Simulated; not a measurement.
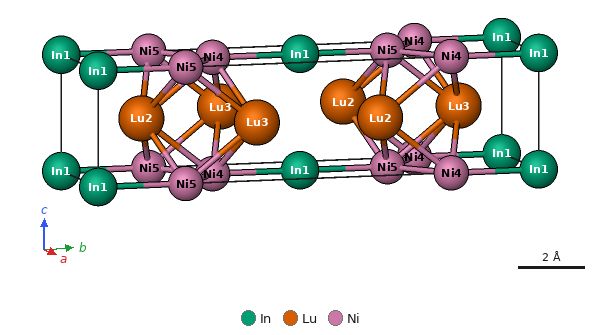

The structure as given in the input (ball-and-stick view of the cell 2 times as large as that of the calculation, set on its symmetry axes, seen slightly off an axis; atoms are numbered from 1 in the order of the input). An atom can appear more than once, as a periodic image.

**Single-point calculation of Lu₂InNi₂**

System: Lu₂InNi₂ (Cmmm, 5 atoms in the cell).
Method: DFT, PBE, dispersion d3bjatm, plane waves, PAW, no spin polarisation.

The structure derives from a Materials Project entry. Figures and captions count atoms from 1; the log counts them from 0 in places.

### Input
```yaml
crystal:
  lattice:
    - [1.9361180495, -7.0454347391, 0.0]
    - [1.9361180495, 7.0454347391, 0.0]
    - [0.0, 0.0, 3.5905926288]
  atoms:
    - { symbol: In, position: [0.0, 0.0, 0.0] }
    - { symbol: Lu, position: [0.360125343, 0.639874657, 0.5] }
    - { symbol: Lu, position: [0.639874657, 0.360125343, 0.5] }
    - { symbol: Ni, position: [0.1984439481, 0.8015560519, 0.0] }
    - { symbol: Ni, position: [0.8015560519, 0.1984439481, 0.0] }
basis:
  ecutwfc: 420
kpoints:
  mp_grid: { grid: [8, 8, 10] }
hamiltonian:
  xc: pbe
  dispersion: d3bjatm
scf:
  occupations: { method: gaussian, width: 0.05 }
  mixing: { preconditioner: local_kerker }
output:
  forces: true
  eigenvalues: true
  stress: true
```

Hardware: 8 threads of AMD EPYC 7571, 32 GiB of memory available, shared host.

Run as:
```bash
dft run input.yaml --threads 8 --pin off --max-ram 14336MiB --backend cpu --events-out ev --progress --plain --runs-dir out
```

### The program's output
```
Engine: dft, x86_64-unknown-linux-gnu
Pseudopotentials: kind: paw
Pseudopotential: In, paw, valence charge 13, recommended cutoff 420 eV (normal), In.paw
Pseudopotential: Lu, paw, valence charge 25, recommended cutoff 420 eV (normal), Lu.paw
Pseudopotential: Ni, paw, valence charge 18, recommended cutoff 420 eV (normal), Ni.paw
Functional definition: PBE
  parameter kappa = 0.804
  parameter beta = 0.06672455060314922
  exchange = pbe_x(kappa = kappa, mu = beta*pi^2/3)
  correlation = pbe_c(beta = beta)
Crystal: 5 atoms, lattice volume = 97.957 Å³
Basis set: ecut = 420 eV, 1919 PW (Γ), exchange–correlation on 100×100×48 points (8 copies of the dense FFT grid, shifted against one another)
Bands: 60, of which v1, the nominal top of the filled ones, is band 50 counted from 1 (49 counted from 0)
Symmetry: 8 space group operations
Space group: Cmmm (ITA 65), of the structure as read, at distance tolerance 4.6e-5 Å
k-points: 126 of 640
Non-local potential: In, projectors of the file, l = 0: 2, l = 1: 2, l = 2: 2, l = 3: 2
Non-local potential: Lu, projectors of the file, l = 0: 3, l = 1: 2, l = 2: 2, l = 3: 3
Non-local potential: Ni, projectors of the file, l = 0: 3, l = 1: 2, l = 2: 3, l = 3: 1
PAW form: soft (Blöchl's): semilocal exchange-correlation on the pseudo side does not see the compensation charge
PAW one-centre angular grid: In, 590 points (default); XC on 64 Gauss nodes
PAW one-centre angular grid: Lu, 590 points (default); XC on 64 Gauss nodes
PAW one-centre angular grid: Ni, 590 points (default); XC on 64 Gauss nodes
Initial density: superposition of atomic densities (neutral atoms: chi_scale 0, normalization atom), corrected by the library's trained network
Initial wavefunctions: pseudopotential atomic-orbital guess
Functional: x = pbe(κ = 0.804, μ = 0.2195149727645171), c = pbe(β = 0.06672455060314922)
SCF iter   1: F=—  HF=-46746.637223 eV  |F-HF|=—  |Δ(HF+E_count)|=         —  Δρ=3.67e-3  dr2=1.75e-2  ethr=1.77e-3  ⟨swp⟩=5.7  Hψ=32599  notcnv=0  defer=32
SCF iter   2: F=—  HF=-46746.636573 eV  |F-HF|=—  |Δ(HF+E_count)|=   6.50e-4  Δρ=7.61e-3  dr2=4.61e-2  ethr=1.77e-5  ⟨swp⟩=3.1  Hψ=18279  notcnv=0  defer=504
SCF iter   3: F=—  HF=-46746.633171 eV  |F-HF|=—  |Δ(HF+E_count)|=   3.40e-3  Δρ=1.87e-3  dr2=2.66e-3  ethr=1.77e-5  ⟨swp⟩=2.0  Hψ=9428  notcnv=0  defer=504
SCF iter   4: F=—  HF=-46746.632930 eV  |F-HF|=—  |Δ(HF+E_count)|=   2.41e-4  Δρ=3.77e-4  dr2=1.32e-4  ethr=2.69e-6  ⟨swp⟩=2.0  Hψ=9219  notcnv=0  defer=504
SCF iter   5: F=—  HF=-46746.632940 eV  |F-HF|=—  |Δ(HF+E_count)|=   1.04e-5  Δρ=1.32e-4  dr2=1.30e-5  ethr=1.33e-7  ⟨swp⟩=2.2  Hψ=12946  notcnv=0  defer=504
SCF iter   6: F=—  HF=-46746.632918 eV  |F-HF|=—  |Δ(HF+E_count)|=   2.19e-5  Δρ=1.56e-4  dr2=1.75e-5  ethr=1.31e-8  ⟨swp⟩=2.8  Hψ=14031  notcnv=0  defer=504
SCF iter   7: F=—  HF=-46746.632917 eV  |F-HF|=—  |Δ(HF+E_count)|=   1.45e-6  Δρ=6.54e-5  dr2=3.24e-6  ethr=1.31e-8  ⟨swp⟩=2.9  Hψ=13712  notcnv=0  defer=504
SCF iter   8: F=—  HF=-46746.632916 eV  |F-HF|=—  |Δ(HF+E_count)|=   6.66e-7  Δρ=2.16e-5  dr2=3.00e-7  ethr=3.27e-9  ⟨swp⟩=2.3  Hψ=12962  notcnv=0  defer=504
SCF iter   9: F=-46746.632916 eV  HF=-46746.632916 eV  |F-HF|=2.06e-8  |Δ(HF+E_count)|=   1.77e-8  Δρ=5.74e-6  dr2=2.92e-8  ethr=1.01e-10  ⟨swp⟩=13.1  Hψ=49458  notcnv=0
SCF 1 converged in 9 iterations: F = -46746.632916 eV  dr2 = 2.92e-8
  greatest PAW one-centre occupation: 1.001 electrons in one spin orbital (limit 2), on the Ni atom at site 4 (counted from 0), in its partial waves of l = 1
```

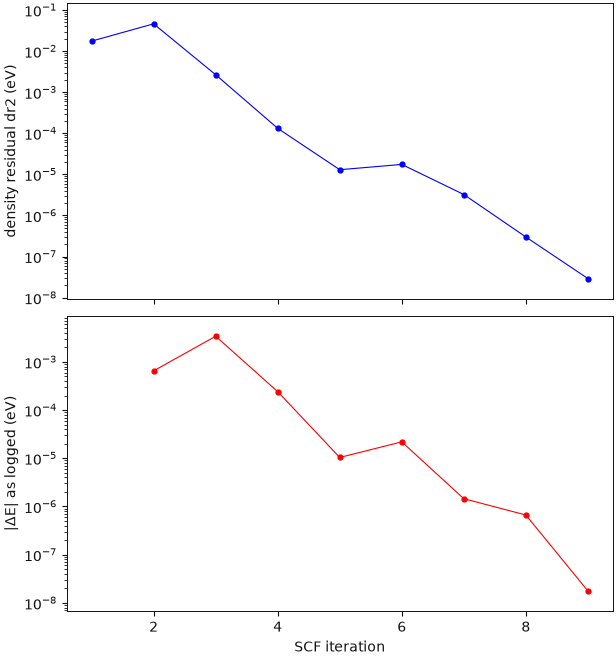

Convergence of the self-consistent field: density residual dr2 and size of the energy change against the SCF iteration. The residual comes down, with one marked jump up, by a factor of about 2.5, at step 2.

```
SCF converged after 9 iterations
Free energy (F): -46746.632916 eV
Harris-Foulkes:  -46746.632916 eV  (|F-HF|=2.06e-8)
Internal energy: -46746.631103 eV  (E = F + TS)
E sigma→0 (E₀):  -46746.632010 eV
Entropy (-TS):   -0.001813 eV (-0.363 meV/atom)
Fermi energy:    15.018028 eV
--- Per-component energies (eV) ---
  E_band       = -572.868943
  E_kinetic    = 1651.546949
  E_local      = -23807.810953  (includes V_loc(G=0)·N_el)
  E_nonlocal   = 2792.579444
  E_hartree    = 10142.812226
  E_xc         = -823.185932
  E_vxc        = -837.083418  (∫ρ·V_xc dr)
  E_paw        = -22166.895560  (= ΣΔE_a)
  E_vpaw       = -657.744738  (= ΣTr[D̂ρ^β])
  E_aug_tail   = 0.001138  (compensation charges beyond the density's cutoff)
  E_ewald      = -14533.858092
  E_disp       = -1.820324  (pairwise vdW)
  E_smearing   = -0.001813  (= −TS)
  E_closure    = 0.000000  (closes the sum)
  Σ components = -46746.632916   (vs F -46746.632916, Δ=0.00e0)
--- Forces (eV/Å), atoms counted from 1 ---
  atom   1  In     0.00000000     0.00000000     0.00000000
  atom   2  Lu     0.00000000     0.00163235     0.00000000
  atom   3  Lu     0.00000000    -0.00163235    -0.00000000
  atom   4  Ni     0.00000000    -0.00195175     0.00000000
  atom   5  Ni     0.00000000     0.00195175    -0.00000000
  max |Σ_I F_I| component: 2.17e-19 eV/Å
--- Stress (GPa, compression-positive) ---
       -2.795720      -0.000000       0.000000
       -0.000000      -2.740558      -0.000000
        0.000000      -0.000000      -2.837710
  P = ⅓ Tr σ = -2.7913 GPa (-27.913 kbar)
--- Band table (eV; the first three rows and the last of 126) ---
  k-point 0: bands = ["-87.9647", "-87.9484", "-48.4219", "-48.3985", "-48.3833", "-48.3475", "-48.3275", "-48.3007", "-40.9706", "-40.9650", "-11.7892", "-11.6646", "-11.6383", "-11.6349", "-11.5671", "-11.5525", "0.7416", "0.8453", "0.8627", "0.8840", "0.9011", "6.8886", "10.0956", "10.2087", "10.2352", "10.2363", "10.2364", "10.2398", "10.2423", "10.2471", "10.2601", "10.2616", "10.2693", "10.2718", "10.2754", "10.2962", "10.3843", "10.5025", "12.0052", "12.0194", "12.5745", "12.6706", "13.0778", "13.1147", "13.6080", "13.6410", "13.9690", "14.2711", "15.7787", "16.5279", "16.7014", "16.9204", "16.9247", "17.3993", "18.6602", "19.1786", "19.7093", "20.1132", "20.1402", "20.6988"]
  k-point 1: bands = ["-87.9646", "-87.9484", "-48.4219", "-48.3986", "-48.3834", "-48.3474", "-48.3275", "-48.3007", "-40.9700", "-40.9645", "-11.7866", "-11.6632", "-11.6365", "-11.6334", "-11.5870", "-11.5710", "0.7568", "0.8483", "0.8566", "0.8839", "0.8934", "7.0334", "10.1198", "10.2128", "10.2373", "10.2375", "10.2402", "10.2415", "10.2429", "10.2508", "10.2532", "10.2637", "10.2690", "10.2703", "10.2721", "10.2864", "10.5285", "10.5495", "12.0453", "12.0552", "12.5191", "12.7284", "13.0095", "13.1376", "13.5764", "13.6443", "13.9629", "14.2756", "15.7959", "16.3747", "16.8055", "16.8496", "16.8935", "17.2301", "18.6789", "18.7017", "19.4493", "19.6034", "19.7082", "21.6294"]
  k-point 2: bands = ["-87.9646", "-87.9484", "-48.4219", "-48.3990", "-48.3837", "-48.3474", "-48.3275", "-48.3006", "-40.9683", "-40.9630", "-11.7798", "-11.6595", "-11.6388", "-11.6321", "-11.6296", "-11.6191", "0.7929", "0.8406", "0.8596", "0.8735", "0.8837", "7.4570", "10.1744", "10.2193", "10.2382", "10.2405", "10.2423", "10.2446", "10.2453", "10.2569", "10.2588", "10.2603", "10.2680", "10.2699", "10.2737", "10.2778", "10.6099", "10.9927", "12.1230", "12.1278", "12.4640", "12.7874", "12.8498", "13.2220", "13.5047", "13.6585", "13.9347", "14.2770", "15.2542", "16.1164", "16.6213", "16.7148", "16.9761", "17.0772", "18.5012", "18.7606", "18.8973", "19.1151", "19.4718", "21.8272"]
  k-point 125: bands = ["-87.9646", "-87.9483", "-48.4218", "-48.4000", "-48.3845", "-48.3473", "-48.3274", "-48.3005", "-40.9632", "-40.9599", "-11.7661", "-11.7483", "-11.7276", "-11.6553", "-11.6532", "-11.6160", "0.7992", "0.8219", "0.8384", "0.8830", "0.9390", "9.6261", "10.2236", "10.2248", "10.2391", "10.2406", "10.2458", "10.2508", "10.2603", "10.2725", "10.2766", "10.2788", "10.2828", "10.2837", "10.2895", "10.2943", "10.6996", "11.3203", "11.9706", "12.3669", "12.5538", "12.6435", "12.7229", "13.2482", "13.5073", "13.7425", "13.7988", "13.8094", "13.9937", "15.3105", "15.3503", "15.4291", "17.4045", "18.1252", "18.2802", "18.6049", "19.9762", "20.6328", "21.0565", "21.2222"]
```

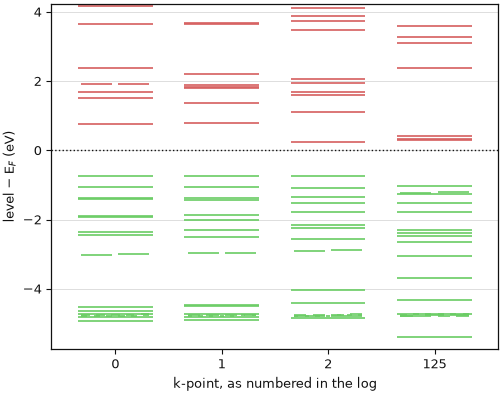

Kohn–Sham levels near the Fermi level (dotted) at the few k-points that the log prints; levels within 0.02 eV of each other stand side by side. The system is metallic on the full mesh.

### Key numbers

- outcome: converged
- space group (tolerance 0.01 Å): Cmmm (65)
- electrons treated: 99
- free energy: −46746.6329 eV
- Fermi energy: 15.018 eV
- gap on the k-point mesh: none (metallic)
- pressure: −2.79 GPa
- largest force (length of the vector): 0.002 eV/Å
- wall time: 15 s (CPU time 1.8 min)
- peak memory: 0.99 GiB

Settings chosen away from the usual ones: scf.mixing.preconditioner set to local_kerker; hamiltonian.dispersion set to d3bjatm. The run has no spin polarisation, so a magnetic state may lie lower.
